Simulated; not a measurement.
# KF: Seebeck coefficient, conductivity and power factor with holes

KF in the cubic space group Pm3̄m, a = 3.083 Å, at 600 K. The bands were computed in the unnamed code with r²SCAN on 18 × 18 × 18 k-points. Transport follows from them with one relaxation time τ for all states and with bands that stay as they are when carriers are added. The cell was relaxed with LDA.

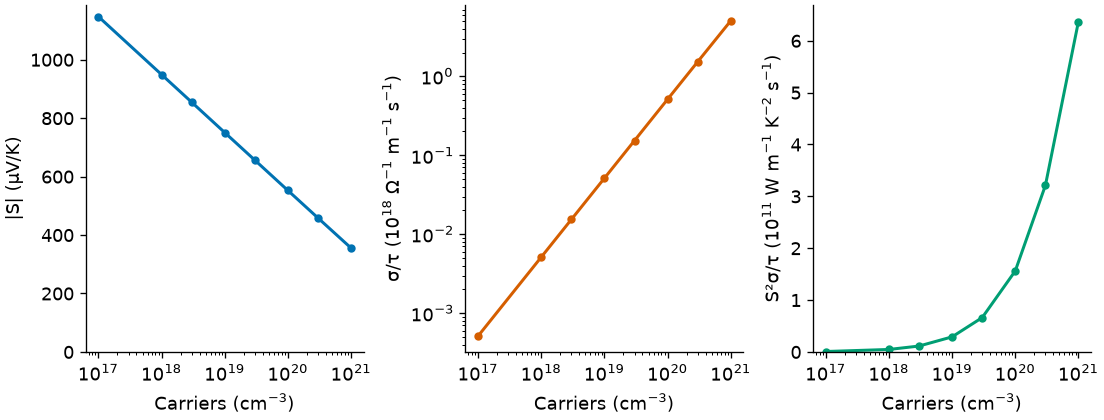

More holes conduct better but lower |S|; S²σ weighs the two. Here S²σ/τ still rises at 10²¹ cm⁻³, the heaviest doping shown, where |S| is 355 µV/K. To turn this into a power factor one needs τ, which these bands don't give: with τ = 10 fs it would be 64 µW cm⁻¹ K⁻². A crystal with so wide a gap can hardly be doped like this; the curves show what its bands alone would give. KF normally takes another structure (Fm3̄m).

Measured cost of this study's runs, whether or not they are used above (unnamed code, r2SCAN, KF, 2 atoms, k-mesh 8×8×8, cutoff 500 eV), all on 2 threads of Arm Neoverse V1, shared host:

| run | dense mesh | wall time |
| --- | --- | --- |
| SCF | – | 1.5 s |
| SCF, dense-mesh levels and bands, from a saved state | 18×18×18 | 4.5 s |
| SCF and states at listed k-points, from a saved state | – | 3.4 s |
